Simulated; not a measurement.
# ThSiO4 (I4_1/amd) (48 atoms) in motion, part 3 of 3

Aim: follow ThSiO4 (I4_1/amd) (48 atoms) for a short time with forces from DFT, then look at structure and electrons in the last frame.

Kohn-Sham DFT, PBE, PAW (set soft_2), plane waves.

The cell: 8 Th, 8 Si and 32 O. No spin–orbit coupling is included.

So far. Step 3 (Dynamics started at 300 K): Over the second half of 300 fs the temperature averages 435 K with swings of 260 K r.m.s. The conserved energy stays within 2.4 meV/atom, peak to peak. From first frame to last O has the largest mean square displacement, 0.016 Å² at the end; the farthest move is 0.19 Å. The mean temperature of 435 K lies well off the 300 K of the input, so the thermostat hasn't yet brought the run to equilibrium. Over this window the atoms only vibrate about their places.

## (5) Single point at the last frame (continued)

A closer look about O38, which bears the longest force: 16 atoms, nearest first, numbered in the order of the input, with positions taken from that point.

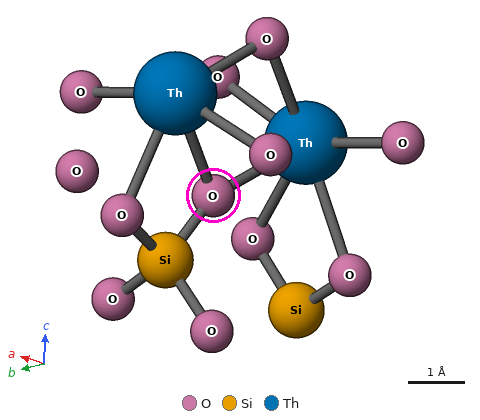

The atoms of the table, within 3.6 Å (arrows a, b, c point along x, y, z); some may hide others; the central atom is ringed.

```csv
atom,x,y,z,distance (Å),bonds,Löwdin charge (e),Fx,Fy,Fz (eV/Å)
O38,0.00,0.00,0.00,0.00,3,-0.69,-0.12,-3.59,2.55
Si31,-0.04,1.20,-0.99,1.55,4,1.71,-1.13,1.20,-1.03
O47,-0.04,2.40,0.06,2.40,3,-0.67,-0.11,2.46,1.31
Th1,0.01,-2.35,0.57,2.42,8,1.33,-0.12,-0.19,0.59
Th3,-0.06,1.22,2.15,2.47,8,1.32,0.25,0.07,0.46
O44,1.16,1.23,-2.01,2.63,3,-0.67,2.63,0.09,-1.91
O35,-1.29,1.20,-2.02,2.68,3,-0.68,-1.46,-0.03,-0.97
O9,-0.03,-1.14,2.75,2.98,3,-0.69,0.06,3.26,-2.71
O18,2.28,1.18,1.59,3.02,3,-0.68,-2.65,0.21,2.14
O41,1.20,-2.37,-1.52,3.06,3,-0.67,2.16,-0.01,1.96
O40,-1.26,-2.35,-1.60,3.11,3,-0.68,-2.51,0.09,2.38
O15,-2.45,1.17,1.58,3.14,3,-0.69,2.97,0.00,2.06
Si29,-0.01,-2.33,-2.56,3.46,4,1.71,0.53,0.18,0.07
O34,3.44,-0.05,-0.40,3.46,3,-0.69,0.12,-2.95,-2.50
O12,-2.38,-2.35,1.16,3.54,3,-0.69,2.80,0.02,-2.23
O19,2.35,-2.44,1.22,3.60,3,-0.70,-3.24,-0.11,-2.64
```

The column of bonds counts only the pairs O-Si within 2.12 Å, O-Th within 3.18 Å; other neighbours, such as metal atoms beside each other in a compound, aren't counted, and periodic images can show an atom twice.

## (6) Changed: basis.ecutwfc = "58.8 Ry" and magnetization.spin_polarized = true

Changed here: basis.ecutwfc = "58.8 Ry" and magnetization.spin_polarized = true.

Input file input.yaml:

```yaml
crystal:
  lattice:
    - [7.148, 0.0, 0.0]
    - [0.0, 7.148, 0.0]
    - [0.0, 0.0, 12.618]
  atoms:
    [... the 48 atom lines of step 5 ...]
kpoints:
  mp_grid: { grid: [2, 2, 1] }
hamiltonian:
  xc: pbe
scf:
  occupations: { method: fixed }
output:
  forces: true
  stress: true
  populations: intrinsic
  dos:
    method: { smearing: { sigma: 0.08 } }
    de: 0.1
    projected: { site_lists: { O: [O], Si: [Si], Th: [Th] } }
  eigenvalues: true
basis:
  ecutwfc: "58.8 Ry"
magnetization:
  spin_polarized: true
```

On the command line:

```bash
dft run input.yaml --threads 4 --pin off --max-ram 8192MiB --backend cpu --events-out ev --progress --plain --runs-dir out
```

Numbers of over 12 decimals in the logs are rounded to 6 here.

What it wrote:

```text
[...]
Crystal: 48 atoms, lattice volume = 644.703 Å³
Basis set: ecut = 800.014756 eV, 33135 PW (Γ), exchange–correlation on 144×144×240 points (8 copies of the dense FFT grid, shifted against one another)
Bands: 208, of which v1, the nominal top of the filled ones, is band 160 counted from 1 (159 counted from 0)
Symmetry: 1 space group operations
[...]
k-points: 4
[...]
SCF iter   1: F=—  HF=-129203.696215 eV  |F-HF|=—  |Δ(HF+E_count)|=         —  Δρ=3.88e-2 (↑3.88e-2 ↓3.88e-2)  dr2=4.53e1  dr2_m=0.00e0  M=0.000 μB ∫|m|=0.000 μB  β_m=0.30  ethr=3.10e-3  ⟨swp⟩=3.5  Hψ=2851  notcnv=0  defer=128
[...]
spin=Collinear: Resta preconditioning applied to the charge; magnetization (m = ρ↑ − ρ↓) channel mixes plain (no charge-response kernel on spin).
SCF iter   2: F=—  HF=-129195.851459 eV  |F-HF|=—  |Δ(HF+E_count)|=    7.84e0  Δρ=2.37e-2 (↑2.37e-2 ↓2.37e-2)  dr2=1.92e1  dr2_m=0.00e0  M=0.000 μB ∫|m|=0.000 μB  β_m=0.50  ethr=3.10e-3  ⟨swp⟩=2.0  Hψ=1633  notcnv=0  defer=125
SCF iter   3: F=—  HF=-129191.526936 eV  |F-HF|=—  |Δ(HF+E_count)|=    4.32e0  Δρ=8.83e-3 (↑8.83e-3 ↓8.83e-3)  dr2=2.50e0  dr2_m=0.00e0  M=0.000 μB ∫|m|=0.000 μB  β_m=0.59  ethr=3.10e-3  ⟨swp⟩=3.2  Hψ=1415  notcnv=0  defer=151
[...]
SCF iter  10: F=—  HF=-129191.372704 eV  |F-HF|=—  |Δ(HF+E_count)|=   5.66e-7  Δρ=5.06e-6 (↑5.06e-6 ↓5.06e-6)  dr2=5.72e-7  dr2_m=0.00e0  M=0.000 μB ∫|m|=0.000 μB  β_m=0.85  ethr=1.82e-9  ⟨swp⟩=2.0  Hψ=1307  notcnv=0  defer=142
SCF iter  11: F=-129191.372705 eV  HF=-129191.372705 eV  |F-HF|=3.91e-8  |Δ(HF+E_count)|=   4.55e-7  Δρ=1.38e-6 (↑1.38e-6 ↓1.38e-6)  dr2=5.43e-8  dr2_m=0.00e0  M=0.000 μB ∫|m|=0.000 μB  ethr=3.13e-11  ⟨swp⟩=13.8  Hψ=4585  notcnv=0
SCF 1 converged in 11 iterations: F = -129191.372705 eV  dr2 = 5.43e-8
[...]
SCF converged after 11 iterations
Magnetization: 0.0000 μB (160.0000 up, 160.0000 down)
Absolute magnetization: 0.0000 μB (∫|ρ↑−ρ↓|)
[...]
Per-site moments (μB) at R_I (Å): [(0.0, 0.995241), (0.0, 0.997859), (0.0, 0.989612), (0.0, 0.991718), (0.0, 0.643178), (0.0, 0.646377), (0.0, 0.642416), (0.0, 0.645330), [...]
Free energy (F): -129191.372705 eV
[...]
Internal energy: -129191.372705 eV  (E = F + TS)
E sigma→0 (E₀):  -129191.372705 eV
Fermi energy:    7.743816 eV
[...]
Σ components = -129191.372705   (vs F -129191.372705, Δ=0.00e0)
--- Forces (eV/Å), atoms counted from 1 ---
  atom   1  Th    -0.11990993    -0.18578453     0.59062166
  atom   2  Th    -0.37369998    -0.55525204     0.29399894
  atom   3  Th     0.24677389     0.06712104     0.45607208
  atom   4  Th     0.00093862     0.72716988     0.31536005
[...]
atom  48  O      0.02702606    -3.10725374     2.19302589
  max |Σ_I F_I| component: 2.93e-5 eV/Å
--- Stress (GPa, compression-positive) ---
        9.245429      -0.000318      -0.193754
       -0.000316      10.104223      -0.371837
       -0.193753      -0.371837      11.170289
  P = ⅓ Tr σ = 10.1733 GPa (101.733 kbar)
--- Band table (eV; the first three rows and the last of 8) ---
[...]
--- intrinsic populations: 48 sites ---
  site symbol       q [e]    m [muB]
     0     Th     10.6965     0.0000
     1     Th     10.6950     0.0000
     2     Th     10.7044     0.0000
[...]
47      O      6.7440     0.0000
  spilling = 0.000000 (of n_electrons = 320.000000)
```

Elapsed: 4.2 min, on 4 threads of Arm Neoverse V1, shared host; peak memory 7 GiB.

The program notes that spin was on with no starting moments.

Geometry and reference: those of the single point at the last frame.

Forces differ from those of the single point at the last frame by 0.85 meV/Å r.m.s., 0.050 % of their size; the energy by -4.4 meV/atom. It took 4.2 min and 11 cycles; the reference's time can't be set against it, since the two runs asked for unlike analyses. The run ended on the unpolarised solution; from a start without moments that doesn't show that none is preferred.

## (7) Summary of results

```json
{
 "mean temperature, second half": "434.8 K",
 "temperature swing, second half": "259.6 K",
 "slope of the conserved energy against time, by least squares": "-2.726 meV/atom/ps",
 "free energy per atom": "-2691.4826 eV/atom",
 "density": "6.679 g/cm³",
 "pressure": "10.17 GPa",
 "r.m.s. force component": "1.682 eV/Å",
 "gap (highest filled to lowest empty level)": "4.629 eV",
 "wall time of the 4 DFT runs": "15 min"
}
```

In words: Over the second half of 300 fs the temperature averages 435 K with swings of 260 K r.m.s. The conserved energy stays within 2.4 meV/atom, peak to peak. The mean temperature of 435 K lies well off the 300 K of the input, so the thermostat hasn't yet brought the run to equilibrium. The run spans 0.30 ps, too short for its means to be equilibrium values. Counting bonds as in the table, all O atoms have 3, all Si atoms have 4 and all Th atoms have 8 bonded neighbours. Counting bonds to Si alone, not to Th, 0 % of the oxygens join two of these atoms and 100 % one. The highest filled and lowest empty levels differ by 4.63 eV on the run's k-points; the mesh holds the band edges only if they fold onto it, so the gap at this level can be narrower or closed.

Caveats: The dynamics ran on a 1×1×1 mesh and the single point on 2×2×1, so their forces and energies differ by that too. Forces of over 1 eV/Å at the start, largest on O, show that the listed positions lie far from a minimum at this level. The published positions, changed by the recipe (random displacements or longer bonds to H), lie far from the minimum at this level of theory. The pressure of 10 GPa is that of one thermal frame at a volume set beforehand, without the kinetic term.

[Logs are printed without paths, hosts, clocks, repeated set-up lines and the standing remarks that a program may print on its own settings, such as how far it seeks lower states.]

[Hosts, paths, dates, database ids (printed as entryN), source tags and the programs' standing remarks are cut or masked in the printed files.]
